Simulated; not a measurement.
# Phonon branches of LiF

Griceite (LiF) in the cubic space group Fm3̄m, with a = 3.909 Å. Frequencies computed with LDA from displaced atoms in supercells that cover an 8 × 8 × 8 mesh of wavevectors (a plane-wave cutoff of 420 eV and 8 × 8 × 8 k-points for the unit cell), at the computed lattice constants. The density of states beside it is slightly smoothed.

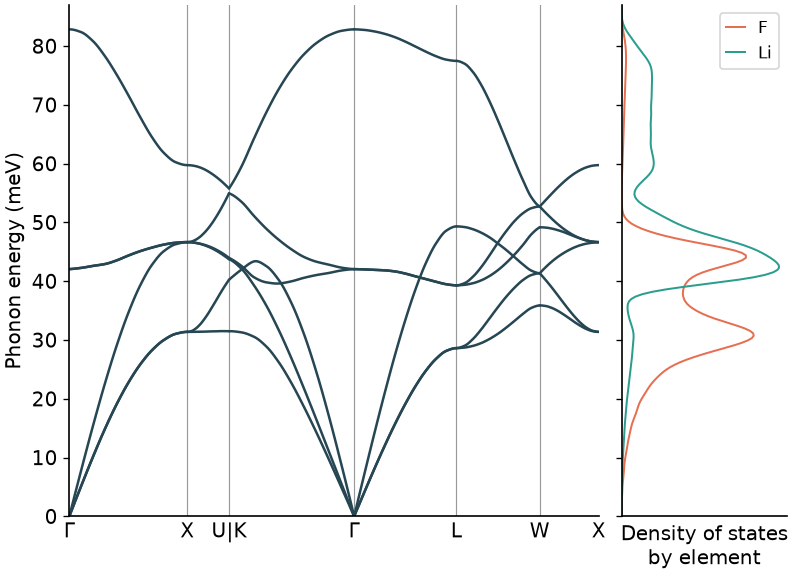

## Read from the plot

1. What do the slopes of the acoustic branches at Γ tell?
2. What is the highest frequency on the path, in meV and in THz?
3. Which of the acoustic branches coincide along a line from Γ?
4. How many atoms does the primitive cell hold, judging by the number of branches?

## Answers

1. The slopes of the acoustic branches next to Γ give speeds of sound towards X of 4.9 km/s for the two transverse waves and 7.4 km/s for the longitudinal one.
2. 82.8 meV, which is 20.03 THz.
3. Along Γ–X, for example, the two lowest branches coincide: they are the transverse acoustic pair, which reaches 31.4 meV at X.
4. Two: there are 6 branches, three for each atom.

In the lowest 30 % of the frequency range F has 79 % of the density of states, in the highest quarter Li has 89 %. The LO–TO splitting is included. It puts the highest mode at Γ, approached from X, at 82.8 meV; without it all modes there would lie at 42.1 meV or below.

The run (finite-displacement phonons and thermal conductivity, LDA, LiF, 2 atoms in the unit cell, k-mesh 8×8×8, cutoff 420 eV, q-mesh 8×8×8, third-order supercell 4×4×4, dense mesh 27×27×27) took 28 min on 16 threads of Arm Neoverse N1, shared host.
